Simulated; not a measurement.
# C₂H₉InO₂: single points with varied inputs

Aim: run C₂H₉InO₂ under a spread of inputs, and see what each costs and gives.

The runs use an electronic-structure code, Gaussian basis; the settings change from run to run.

**1. The molecule**

An earlier PBE0-D4 in a triple-zeta def2 set relaxation fixed the geometry. In takes a core potential in def2 sets; no spin-orbit term is included.

SMILES `[CH3][In-]([CH3])([OH])[OH2+]`, 14 atoms, charge 0, spin multiplicity 1.

Atoms are counted from 1 here; the program's logs count them from 0.

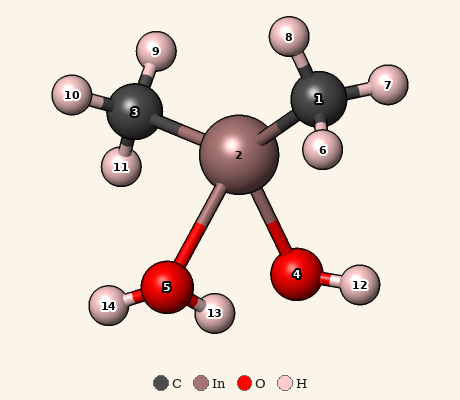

The geometry (carbon dark grey, indium brown, oxygen red, hydrogen pink); atoms are numbered from 1 in the order of the file.

Geometry (Å):

```
C    -1.8367    1.2497    0.4273
In   -0.2422   -0.1569    0.1663
C     1.0413   -1.3781    1.3678
O    -0.1780   -0.8708   -1.7875
O     1.3947    1.0184   -1.1362
H    -1.6795    2.0874   -0.2537
H    -2.7929    0.7807    0.1881
H    -1.8796    1.6263    1.4495
H     0.4591   -2.0218    2.0288
H     1.6987   -0.7633    1.9848
H     1.6455   -2.0068    0.7126
H    -0.9695   -0.7483   -2.3138
H     1.0054    0.3653   -1.7842
H     2.3205    0.7886   -1.0209
```

**2. LC-wPBE/def2-SVP**

Options: charge +1, multiplicity 2, restricted open-shell orbitals, a grid of angular degree 11, high accuracy.

The input, in.yaml:

```yaml
crystal:
  periodic: [false, false, false]
  atoms:
    - {symbol: C, position_ang: [-1.836681, 1.249669, 0.427304]}
    - {symbol: In, position_ang: [-0.242199, -0.156877, 0.166321]}
    - {symbol: C, position_ang: [1.041324, -1.378053, 1.367790]}
    - {symbol: O, position_ang: [-0.178009, -0.870763, -1.787544]}
    - {symbol: O, position_ang: [1.394659, 1.018350, -1.136249]}
    - {symbol: H, position_ang: [-1.679514, 2.087422, -0.253740]}
    - {symbol: H, position_ang: [-2.792882, 0.780701, 0.188076]}
    - {symbol: H, position_ang: [-1.879550, 1.626304, 1.449493]}
    - {symbol: H, position_ang: [0.459085, -2.021827, 2.028758]}
    - {symbol: H, position_ang: [1.698734, -0.763256, 1.984809]}
    - {symbol: H, position_ang: [1.645512, -2.006768, 0.712597]}
    - {symbol: H, position_ang: [-0.969457, -0.748255, -2.313847]}
    - {symbol: H, position_ang: [1.005438, 0.365311, -1.784212]}
    - {symbol: H, position_ang: [2.320541, 0.788641, -1.020858]}
basis:
  gaussian: {orbitals: def2-SVP, final_grid: {core_spheres: 5, valence_spheres: 4, degree: 11}}
total_charge: 1
magnetization: {spin_polarized: false, initial_magnetization: 1}
hamiltonian: {xc: {name: LC-wPBE}}
accuracy: high
output: {forces: true}
```

Command:

```console
dft run in.yaml --threads 4 --pin off --events-out ev --progress --plain --max-ram 11315MiB
```

Output, shortened:

```text
Functional definition: LC-wPBE
  name "LC-wPBE"
  cite "Vydrov & Scuseria, J. Chem. Phys. 125, 234109 (2006) doi:10.1063/1.2409292"
  cite "Heyd & Scuseria, J. Chem. Phys. 120, 7274 (2004) doi:10.1063/1.1668634"
  cite "Ernzerhof & Perdew, J. Chem. Phys. 109, 3313 (1998) doi:10.1063/1.476928"
  cite "Perdew, Burke & Ernzerhof, Phys. Rev. Lett. 77, 3865 (1996) doi:10.1103/PhysRevLett.77.3865"
  parent pbe
[...]
3139 factors; integrals over basis functions are off by at most 1.2e-8 eV
753 factors; integrals over basis functions are off by at most 2.5e-9 eV
[...]
mean field -11472.48269082 eV, -421.6059625595 hartree, gradient 7.9e-8 eV, S^2 0.750000; 4 other end points of the search recorded, 0 dependent functions left out
[...]
reference -11472.48269082 eV, -421.6059625596 hartree; 29, 28 occupied and 98, 99 virtual orbitals, 3139 factors
Total energy: -11472.48269082 eV, -421.6059625596 hartree
Atom 0 at    -1.836681     1.249669     0.427304 Å, force    -1.867764     1.427922     0.434588 eV/Å
Atom 1 at    -0.242199    -0.156877     0.166321 Å, force     1.646278    -0.923641    -1.748682 eV/Å
Atom 2 at     1.041324    -1.378053     1.367790 Å, force     0.146761    -0.228872     1.136045 eV/Å
Atom 3 at    -0.178009    -0.870763    -1.787544 Å, force    -0.218070     0.822142     1.320220 eV/Å
Atom 4 at     1.394659     1.018350    -1.136249 Å, force    -1.015107    -0.459299     0.481120 eV/Å
Atom 5 at    -1.679514     2.087422    -0.253740 Å, force     0.724984    -0.002708    -0.436133 eV/Å
Atom 6 at    -2.792882     0.780701     0.188076 Å, force     0.082639    -0.738211    -0.159210 eV/Å
Atom 7 at    -1.879550     1.626304     1.449493 Å, force     0.474575    -0.222483     0.464531 eV/Å
Atom 8 at     0.459085    -2.021827     2.028758 Å, force    -0.331264    -0.045499     0.091091 eV/Å
Atom 9 at     1.698734    -0.763256     1.984809 Å, force    -0.009104     0.408459     0.048788 eV/Å
Atom 10 at     1.645512    -2.006768     0.712597 Å, force    -0.117871     0.031985    -0.709762 eV/Å
Atom 11 at    -0.969457    -0.748255    -2.313847 Å, force    -0.366982    -0.331958    -0.570932 eV/Å
Atom 12 at     1.005438     0.365311    -1.784212 Å, force     0.349251     0.223378    -0.331784 eV/Å
Atom 13 at     2.320541     0.788641    -1.020858 Å, force     0.501673     0.038785    -0.019880 eV/Å
Dipole moment:    -0.288078     0.209676     0.388076 e Å
```

It took 8.5 s on 4 threads of Arm Neoverse V1, shared host; peak memory 0.6 GiB.

Largest force 2.573 eV/Å.

**3. PBE/STO-3G**

Options: charge +1, multiplicity 2, atoms shaken by 0.08 Å, D4 dispersion, relativity set to none.

The input, in.yaml:

```yaml
crystal:
  periodic: [false, false, false]
  atoms:
    - {symbol: C, position_ang: [-1.948596, 1.273069, 0.358593]}
    - {symbol: In, position_ang: [-0.166977, -0.090652, 0.189824]}
    - {symbol: C, position_ang: [1.045356, -1.345280, 1.319012]}
    - {symbol: O, position_ang: [-0.176983, -0.918766, -1.865552]}
    - {symbol: O, position_ang: [1.384776, 0.964959, -1.113851]}
    - {symbol: H, position_ang: [-1.610795, 2.109495, -0.201907]}
    - {symbol: H, position_ang: [-2.746650, 0.755998, 0.123485]}
    - {symbol: H, position_ang: [-1.984539, 1.688038, 1.595715]}
    - {symbol: H, position_ang: [0.455961, -1.930082, 1.934512]}
    - {symbol: H, position_ang: [1.703768, -0.813692, 2.026525]}
    - {symbol: H, position_ang: [1.561644, -2.039676, 0.800543]}
    - {symbol: H, position_ang: [-0.933359, -0.786578, -2.274361]}
    - {symbol: H, position_ang: [1.188999, 0.299362, -1.821983]}
    - {symbol: H, position_ang: [2.350607, 0.684692, -0.948909]}
basis:
  gaussian: {orbitals: STO-3G}
total_charge: 1
magnetization: {spin_polarized: true, initial_magnetization: 1}
hamiltonian: {xc: {name: PBE}, dispersion: d4, pseudopotentials: {relativity: none}}
output: {forces: true}
```

Launched as before.

Output, shortened:

```text
Functional definition: PBE
  name "PBE"
  cite "Perdew, Burke & Ernzerhof, Phys. Rev. Lett. 77, 3865 (1996) doi:10.1103/PhysRevLett.77.3865"
  parent pbe
[...]
776 factors; integrals over basis functions are off by at most 8.3e-5 eV
[...]
mean field -160894.28000878 eV, -5912.7557322627 hartree, gradient 1.1e-5 eV, S^2 0.752265; 5 other end points of the search recorded, 0 dependent functions left out
[...]
reference -160894.28004055 eV, -5912.7557334301 hartree; 43, 42 occupied and 13, 14 virtual orbitals, 776 factors
Total energy: -160894.49672999 eV, -5912.7636966203 hartree
Atom 0 at    -1.948596     1.273069     0.358593 Å, force     7.706932     2.285262     7.570088 eV/Å
Atom 1 at    -0.166977    -0.090652     0.189824 Å, force     0.403977    -0.456710    -1.321634 eV/Å
Atom 2 at     1.045356    -1.345280     1.319012 Å, force    -1.903506     5.204277     0.823291 eV/Å
[...]
Atom 4 at     1.384776     0.964959    -1.113851 Å, force    -0.373312     0.694224     2.163712 eV/Å
Atom 5 at    -1.610795     2.109495    -0.201907 Å, force    -0.285184     1.436574    -1.440897 eV/Å
Atom 6 at    -2.746650     0.755998     0.123485 Å, force    -5.797760    -3.033822    -1.945177 eV/Å
Atom 7 at    -1.984539     1.688038     1.595715 Å, force    -0.055518    -1.732501    -4.442163 eV/Å
Atom 8 at     0.455961    -1.930082     1.934512 Å, force    -2.216298    -1.623831     2.078255 eV/Å
Atom 9 at     1.703768    -0.813692     2.026525 Å, force     0.188495     0.152439    -0.338217 eV/Å
Atom 10 at     1.561644    -2.039676     0.800543 Å, force     2.767015    -2.700741    -3.007874 eV/Å
Atom 11 at    -0.933359    -0.786578    -2.274361 Å, force   -11.417940     1.551955    -6.184492 eV/Å
Atom 12 at     1.188999     0.299362    -1.821983 Å, force    -1.241409    -1.781688    -2.682658 eV/Å
Atom 13 at     2.350607     0.684692    -0.948909 Å, force     0.582944     0.187633     0.692090 eV/Å
Dipole moment:     0.214001     0.067424    -0.498635 e Å
```

Run time: 3.6 s. Hardware: 4 threads of Arm Neoverse V1, shared host.

Largest force 14.147 eV/Å, ⟨S²⟩ 0.752.

**4. RPA/def2-TZVPP**

The input, in.yaml:

```yaml
crystal:
  periodic: [false, false, false]
  atoms:
    - {symbol: C, position_ang: [-1.836681, 1.249669, 0.427304]}
    - {symbol: In, position_ang: [-0.242199, -0.156877, 0.166321]}
    - {symbol: C, position_ang: [1.041324, -1.378053, 1.367790]}
    - {symbol: O, position_ang: [-0.178009, -0.870763, -1.787544]}
    - {symbol: O, position_ang: [1.394659, 1.018350, -1.136249]}
    - {symbol: H, position_ang: [-1.679514, 2.087422, -0.253740]}
    - {symbol: H, position_ang: [-2.792882, 0.780701, 0.188076]}
    - {symbol: H, position_ang: [-1.879550, 1.626304, 1.449493]}
    - {symbol: H, position_ang: [0.459085, -2.021827, 2.028758]}
    - {symbol: H, position_ang: [1.698734, -0.763256, 1.984809]}
    - {symbol: H, position_ang: [1.645512, -2.006768, 0.712597]}
    - {symbol: H, position_ang: [-0.969457, -0.748255, -2.313847]}
    - {symbol: H, position_ang: [1.005438, 0.365311, -1.784212]}
    - {symbol: H, position_ang: [2.320541, 0.788641, -1.020858]}
basis:
  gaussian: {orbitals: def2-TZVPP}
hamiltonian: {xc: {name: HF}}
correlation: {method: rpa}
```

Same command.

Output:

```text
Functional definition: HF
  name "HF"
  cite "Fock, Z. Phys. 61, 126 (1930) doi:10.1007/BF01340294"
  parent pbe
  exchange = exact_x
  correlation = 0
1949 factors; integrals over basis functions are off by at most 9.1e-4 eV
mean field evaluation 1: about -11423.0471 eV, gradient 5.8e1 eV
mean field evaluation 2: about -11423.1221 eV, gradient 5.8e1 eV
mean field evaluation 4: about -11429.6073 eV, gradient 4.8e0 eV
mean field evaluation 8: about -11429.6881 eV, gradient 4.3e-1 eV
mean field -11429.68859355 eV, -420.0333084918 hartree, gradient 1.4e-6 eV, S^2 0.000000; 0 other end points of the search recorded, 0 dependent functions left out
8 core orbitals not correlated: weight in the atoms' cores, before any rotation towards them, 1.000 or more for the frozen orbitals, at most 0.000 for the correlated occupied ones
reference -11429.68859355 eV, -420.0333084918 hartree; 21, 21 occupied and 271, 271 virtual orbitals, 1949 factors
Total energy: -11466.37789578 eV, -421.3816154798 hartree
```

It took 11 s on 4 threads of Arm Neoverse V1, shared host; peak memory 0.89 GiB.

**5. wPBEh/def2-mTZVPP**

Set apart from the defaults: high accuracy, the search for lower states set to full.

in.yaml, as its differences from that of step 4:

```diff
@@ -18,4 +18,6 @@
 basis:
-  gaussian: {orbitals: def2-TZVPP}
-hamiltonian: {xc: {name: HF}}
-correlation: {method: rpa}
+  gaussian: {orbitals: def2-mTZVPP}
+hamiltonian: {xc: {name: wPBEh}}
+accuracy: high
+scf: {lower_state_search: full}
+output: {forces: true}
```

Launched as before.

Output, shortened:

```text
Functional definition: wPBEh
  name "wPBEh"
  cite "Heyd, Scuseria & Ernzerhof, J. Chem. Phys. 118, 8207 (2003) doi:10.1063/1.1564060"
  cite "Krukau, Vydrov, Izmaylov & Scuseria, J. Chem. Phys. 125, 224106 (2006) doi:10.1063/1.2404663"
  cite "Heyd & Scuseria, J. Chem. Phys. 120, 7274 (2004) doi:10.1063/1.1668634"
  cite "Ernzerhof & Perdew, J. Chem. Phys. 109, 3313 (1998) doi:10.1063/1.476928"
  cite "Perdew, Burke & Ernzerhof, Phys. Rev. Lett. 77, 3865 (1996) doi:10.1103/PhysRevLett.77.3865"
  parent pbe
[...]
3732 factors; integrals over basis functions are off by at most 2.1e-8 eV
131 factors; integrals over basis functions are off by at most 1.5e-9 eV
[...]
mean field -11485.64622560 eV, -422.0897135403 hartree, gradient 5.4e-8 eV, S^2 0.000000; 0 other end points of the search recorded, 0 dependent functions left out
[...]
Atom 4 at     1.394659     1.018350    -1.136249 Å, force     0.015260     0.104416    -0.018276 eV/Å
Atom 5 at    -1.679514     2.087422    -0.253740 Å, force    -0.011952     0.017583    -0.005510 eV/Å
Atom 6 at    -2.792882     0.780701     0.188076 Å, force    -0.015265     0.002822    -0.004606 eV/Å
Atom 7 at    -1.879550     1.626304     1.449493 Å, force    -0.013013     0.017212     0.012422 eV/Å
Atom 8 at     0.459085    -2.021827     2.028758 Å, force     0.002503    -0.018763     0.015968 eV/Å
Atom 9 at     1.698734    -0.763256     1.984809 Å, force     0.018543    -0.002224     0.012130 eV/Å
Atom 10 at     1.645512    -2.006768     0.712597 Å, force     0.014916    -0.012727    -0.001359 eV/Å
Atom 11 at    -0.969457    -0.748255    -2.313847 Å, force    -0.017058     0.030103    -0.020958 eV/Å
Atom 12 at     1.005438     0.365311    -1.784212 Å, force     0.014860    -0.024856    -0.049287 eV/Å
Atom 13 at     2.320541     0.788641    -1.020858 Å, force     0.021744    -0.027313    -0.004991 eV/Å
Dipole moment:     0.075823     0.095189     0.162998 e Å
```

Wall time 14 s (4 threads of Arm Neoverse V1, shared host); peak memory 0.99 GiB.

Largest force 0.250 eV/Å, dipole 0.98 D.

(Continued in part 2 of 2.)
